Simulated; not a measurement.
# AlN (P6_3mc): In_Al, q = +1, part 2 of 2

Aim: the structure, spin and electronic states of In_Al in AlN (P6_3mc) with charge +1. The model is a cell of 72 host atoms with 1 Al taken out and 1 In put in.

Plane-wave PAW DFT, r2SCAN; relaxation and single points of a defect supercell at fixed charge in a uniform background.

So far: Set-up; Relaxation, r2SCAN.

## (3) Levels and charges at this geometry

Level of this step: plane-wave PAW DFT, r2SCAN; single point of a charged defect supercell on the structure relaxed with r2SCAN; PAW set soft_1.

The relaxed structure is kept and the sampling changed to a 2×2×2 shifted mesh. This run also reports how far each state near the gap is spread, and the spin density at the nuclei.

The sampling is now a 2×2×2 shifted mesh.

Contents of qp1_M1.point/input.yaml:

```yaml
crystal:
  checkpoint: "../qp1_M1.relax.run"
  host: checkpoint
total_charge: 1
basis:
  ecutwfc: 500
  xc_grid: 2
hamiltonian:
  xc: r2scan
  pseudopotentials: { kind: paw, paw: { folder: soft_1 } }
kpoints:
  mp_grid: { grid: [2, 2, 2], shift: [0.5, 0.5, 0.5] }
magnetization:
  spin_polarized: true
  initial_magnetization: 1
  spin_locking: { lock_magnetization: hard }
scf:
  occupations: { method: fermi_dirac, width: 0.01 }
  max_iter: 60
output:
  forces: true
  eigenvalues: true
  charged_corrections:
    epsilon: [4.49, 4.49, 4.72]
    static_epsilon: [8.15, 8.15, 9.65]
    defect_position: [0.444444, 0.555556, 0.499602]
  eigenstates: { localisation: true }
  populations: true
  efg: {}
checkpoint:
  read: "../qp1_M1.relax.run"
  write: "../qp1_M1.point.run"
  compress: false
  write_wavefunctions: false
  write_every: 100000
```

Launch:

```console
$ dft run input.yaml --threads 4 --pin off --max-ram 7536MiB --backend cpu --events-out ev --progress --plain --runs-dir out
```

Numbers of over 12 decimals in the logs are rounded to 6 here.

Output:

```text
[...]
crystal.checkpoint: the structure is that of <dir>, a `relax` run, at its step 6: its result, under r2scan at a charge of 1 e; 72 atoms read, 0 with a starting moment; crystal.structure_sha256 for this input is
In: output.efg is read without spin–orbit coupling, which moves field gradients at and beside such atoms by some per cent and up to a factor of two; PAW files take it under magnetization.noncollinear and magnetization.spin_orbit
[...]
Crystal: 72 atoms, lattice volume = 748.907 Å³
Basis set: ecut = 500 eV, 18913 PW (Γ), exchange–correlation on 144×144×150 points (8 copies of the dense FFT grid, shifted against one another)
Bands: 221, of which v1, the nominal top of the filled ones, is band 149 counted from 1 (148 counted from 0)
Symmetry: 1 space group operations
[...]
k-points: 4 of 8 (time reversal used)
[...]
Stability of the state it starts from, as read at its close in the collinear treatment: not read, because the mixer in use, unlike msr1, does not test its closes by its own steps (another_mixer); its run was given moments
Starting moments: Σ|m| = 1 μB on 72 of 72 sites; this step starts from the density that it was given
[...]
SCF iter  12: F=-38500.202193 eV  HF=-38500.202193 eV  |F-HF|=7.35e-10  |Δ(HF+E_count)|=   1.83e-9  Δρ=4.82e-7 (↑3.75e-7 ↓4.82e-7)  dr2=3.26e-9  dr2_τ=3.79e-11  dr2_m=1.13e-10  M=1.000 μB ∫|m|=1.147 μB  ethr=4.31e-12  ⟨swp⟩=2.0  Hψ=2988  notcnv=0
SCF 1 converged in 12 iterations: F = -38500.202193 eV  dr2 = 3.26e-9
[...]
this state was not tested for a lower state beside it, because the mixer in use, unlike msr1, does not test its closes by its own steps (another_mixer; see scf.mixing.algorithm and scf.lower_state_search)
SCF converged after 12 iterations
Magnetization: 1.0000 μB (149.0000 up, 148.0000 down)
Absolute magnetization: 1.1504 μB (∫|ρ↑−ρ↓|, with the PAW one-centre terms)
[...]
Per-site moments (μB) at R_I (Å): [(7.791220605113566e-5, 0.776524), (4.3791842733383756e-5, 0.765497), (0.011886, 0.777846), [... 69 left out ...]
Free energy (F): -38500.202193 eV
[...]
Internal energy: -38500.200548 eV  (E = F + TS)
E sigma→0 (E₀):  -38500.201370 eV
Entropy (-TS):   -0.001645 eV (-0.023 meV/atom)
Fermi energy:    7.011818 (↑ 9.622249, ↓ 7.011742) eV
[...]
--- Forces (eV/Å), atoms counted from 1 ---
  atom   1  Al     0.04467193    -0.01816714    -0.02153320
  atom   2  Al    -0.03070855    -0.00074032    -0.00051940
  [... 6 atoms left out ...]
  atom   9  Al     0.04766893     0.00565738    -0.05491098
  [... 1 atom left out ...]
  atom  11  N     -0.00745195     0.02808089    -0.03380689
  [... 1 atom left out ...]
  atom  13  Al     0.12114850     0.05158521     0.04724587
  [... 19 atoms left out ...]
  atom  33  Al     0.07903464     0.01210557    -0.00441803
  atom  34  In     0.02185265     0.03916687     0.08589276
  atom  35  N      0.06578105    -0.07420868    -0.03110802
  atom  36  N     -0.05430695     0.02599036     0.04061105
  [... 3 atoms left out ...]
  atom  40  N     -0.06497626    -0.00572350    -0.01402278
  atom  41  Al     0.03872225     0.00698973     0.02987421
  [... 1 atom left out ...]
  atom  43  N     -0.01671745    -0.06325480    -0.06039565
  [... 29 atoms left out ...]
  max |Σ_I F_I| component: 3.01e-2 eV/Å
--- PAW observables at the nuclei: V_zz in 10²¹ V/m², potentials from the cell's mean, atoms counted from 1 ---
  [... 16 lines on atoms farther from the defect left out ...]
  atom   9  Al V_zz =    +0.842686   η = 0.8463   by run symmetry: allowed
            electrostatic potential = -1231.199060 V   contact ρ = 10108.177657 e/Å³   contact ρ_s (e/Å³): all electrons -0.030174, valence -0.031529
  [... 2 lines on atoms farther from the defect left out ...]
  atom  11  N  V_zz =    +2.283777   η = 0.3222   by run symmetry: allowed
[...]
atom  13  Al V_zz =    +1.088801   η = 0.0359   by run symmetry: allowed
[...]
atom  33  Al V_zz =    +0.940773   η = 0.4856   by run symmetry: allowed
[...]
atom  34  In V_zz =   +11.408793   η = 0.0518   by run symmetry: allowed
[...]
atom  35  N  V_zz =    +2.518065   η = 0.3050   by run symmetry: allowed
[...]
atom  36  N  V_zz =    +0.330353   η = 0.0435   by run symmetry: allowed
[...]
atom  40  N  V_zz =    +4.976822   η = 0.0046   by run symmetry: allowed
[...]
atom  41  Al V_zz =    +0.982523   η = 0.6106   by run symmetry: allowed
[...]
atom  43  N  V_zz =    +2.530982   η = 0.2816   by run symmetry: allowed
[...]
F Makov-Payne    = n/a  (the rows are of the electrons' constant alone; dft place-levels tells what screens the charge)
[...]
--- Band table (eV; the first three rows and the last of 8) ---
[...]
[... further k-points left out ...]
--- Löwdin populations: 72 sites ---
  site symbol       q [e]    m [muB]
     0     Al      1.8533    -0.0030
     1     Al      1.8551    -0.0032
  [... 6 atoms left out ...]
     8     Al      1.8512    -0.0030
  [... 1 atom left out ...]
    10      N      6.0142     0.0531
  [... 1 atom left out ...]
    12     Al      1.8566    -0.0094
  [... 19 atoms left out ...]
    32     Al      1.8518    -0.0034
    33     In     11.9759     0.0007
    34      N      6.0091     0.0661
    35      N      6.0484     0.0193
  [... 3 atoms left out ...]
    39      N      5.9548     0.2062
    40     Al      1.8518    -0.0033
  [... 1 atom left out ...]
    42      N      6.0090     0.0648
  [... 29 atoms left out ...]
  spilling = 0.008007 (of n_electrons = 297.000000)
```

The job ended after 3 min (4 threads of Arm Neoverse V2, shared host; peak memory 4.6 GiB).

Under r2SCAN at a 2×2×2 shifted mesh the largest force component on this structure is 0.12 eV/Å, so it isn't at rest in these settings.

States next to the filling edge at the first k-point, on the run's own zero (eigenstates.tsv). The participation number counts the atoms that a state is spread over, of 72; bands count from 0.

```csv
spin,band,energy (eV),occupation,participation,largest share on,share
down,142,6.581,1.00,37.0,N36,0.07
down,143,6.607,1.00,39.1,N43,0.05
down,144,6.647,1.00,37.8,N11,0.06
down,145,6.795,1.00,39.8,N59,0.05
down,146,6.858,1.00,29.6,N35,0.10
down,147,6.877,1.00,35.0,N11,0.08
down,148,7.059,0.01,18.1,N40,0.18
down,149,12.700,0.00,15.9,In34,0.18
down,150,13.087,0.00,67.9,In34,0.03
down,151,13.139,0.00,65.4,Al38,0.02
down,152,13.358,0.00,64.8,Al2,0.03
up,143,6.562,1.00,40.2,N35,0.05
up,144,6.609,1.00,38.5,N11,0.05
up,145,6.747,1.00,39.2,N63,0.04
up,146,6.764,1.00,36.8,N40,0.06
up,147,6.801,1.00,23.9,N35,0.12
up,148,6.889,1.00,44.7,N40,0.04
up,149,12.620,0.00,14.1,In34,0.20
up,150,13.081,0.00,67.7,In34,0.03
up,151,13.129,0.00,65.6,Al38,0.02
up,152,13.345,0.00,64.4,Al2,0.03
up,153,13.386,0.00,63.4,In34,0.04
```

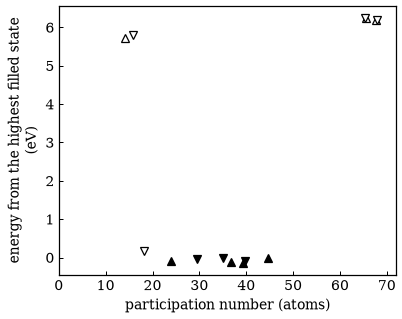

States next to the filling edge at the first k-point: energy against spread. Filled marks are occupied, open marks empty; triangles up and down are the spins.

Under r2SCAN at the first k-point of a 2×2×2 shifted mesh, the highest filled state is spin up, spread over 45 of 72 atoms, and the lowest empty one, 0.17 eV above it, is spin down, spread over 18 of 72 atoms.

Valence electrons by atom (Löwdin), nearest atoms first, with the excess over far atoms of the same element, which can also hold differences between inequivalent host sites (the log counts sites from 0):

```csv
atom,distance from the centre (Å),electrons,excess
In34,0.02,11.976,-
N35,2.07,6.009,-0.048
N11,2.08,6.014,-0.043
N43,2.08,6.009,-0.048
N40,2.12,5.955,-0.102
N36,3.05,6.048,-0.009
Al9,3.12,1.851,-0.001
Al41,3.12,1.852,-0.001
```

The largest moments in the atoms' spheres: N40 0.15, N15 0.05, N35 0.05, N43 0.05, N39 0.05, N47 0.04 μB.

Contact couplings A = (2/3) μ0 ge μB gN μN ρs / (2S h), for each element's most abundant magnetic isotope:

```csv
atom,isotope,distance from the centre (Å),contact spin density (e/Å³),A (MHz)
In34,115In,0.02,-1.49,-217.0
Al13,27Al,3.13,-0.0809,-14.0
Al37,27Al,3.13,-0.0792,-13.7
Al45,27Al,3.13,-0.0777,-13.4
N40,14N,2.12,0.182,8.7
Al33,27Al,3.12,-0.0356,-6.2
Al58,27Al,3.15,-0.0350,-6.0
Al41,27Al,3.12,-0.0348,-6.0
Al42,27Al,3.14,-0.0344,-6.0
Al26,27Al,3.15,-0.0344,-5.9
```

From the caveats of place-levels on the r2SCAN run of this state at a 2×2×2 shifted mesh, each cut to its opening words:

- charge +1 (1 μB): it parts from the run at its places by a charge that spreads by about 3.5 Å along one vector (1.7 Å or more is wide), by its potential at epsilon [4.49, 4.49, [...]
- charge +1 (1 μB): a band-filling correction moves a carrier to the host's band edge, which changes its energy by -0.299 eV
- charge +1 (1 μB): its displacements don't fall off away from the defect: farther atoms stand 0.015 Å off the host's places
- charge +1 (1 μB): flagged: stability check not made

## (4) Outcome

| Property | Result |
| --- | --- |
| charge | +1 |
| total moment | 1.00 μB, locked in the input |
| energy gained in the first finished relaxation of this state as set up | 4.26 eV, from the randomly displaced start |
| largest displacement from the ideal sites | 0.22 Å |
| neighbours of In34 | N 2.07, N 2.07, N 2.07, N 2.14, N 3.03, Al 3.10, Al 3.10, Al 3.11, Al 3.14, Al 3.14, Al 3.14, Al 3.14, Al 3.15, Al 3.15 Å |
| move of In34 off its site | 0.02 Å |
| highest filled state at the first k-point | spin up, spread over 45 of 72 atoms |
| lowest empty state at the first k-point | 0.17 eV above it, spin down, spread over 18 of 72 atoms |
| largest moment in an atom's sphere | 0.15 μB on N40 |

In words: At charge +1 the cell relaxes by 4.26 eV from its start (a figure that depends in part on that start) in its first finished relaxation; after the last one (r2SCAN) atoms stand up to 0.22 Å from the ideal sites; at the first k-point the highest filled state is spread over 45 of 72 atoms and the lowest empty one lies 0.17 eV above it. place-levels (r2SCAN) holds charge +1 at 1 μB, and puts (+1/0) at -0.03 eV (with band filling) above the valence top, with a gap of 4.88 eV. The energy fell by 4.258 eV from the randomly displaced start; against the sites as typed, N40 ends farthest off, by 0.22 Å, once the mean shift is taken out. Against a neutral run at the same places, place-levels reads the difference in charge as wide (3.54 Å where it is widest against the cell, wide from 1.72 Å); the carrier so read can be that of either run. Under r2SCAN at a 2×2×2 shifted mesh, the place-levels run that reads this state adds a band-filling term of -0.30 eV, which it does where it finds carriers beyond a band edge of the host. Under r2SCAN the spin or a carrier reads as spread out; as far as it is, those hyperfine couplings shrink as the cell grows and aren't those of a centre alone. Limits: r2SCAN makes the gap too small and tends to spread out bound carriers; spin–orbit coupling, which can matter with heavy atoms, is left out; force components of up to 0.12 eV/Å remain in a run at the final settings.

[Logs are printed without paths, hosts, clocks, repeated set-up lines and the standing remarks that a program may print on its own settings, such as how far it seeks lower states.]

[Hosts, paths, dates, database ids (printed as entryN), source tags and the programs' standing remarks are cut or masked in the printed files.]

[A defect's name tells the site on which it was built; relaxed atoms can leave that site.]

[For some hosts the program warned that the k-mesh of the response run may be too coarse for force constants and the static dielectric constant; such warnings are not shown here.]
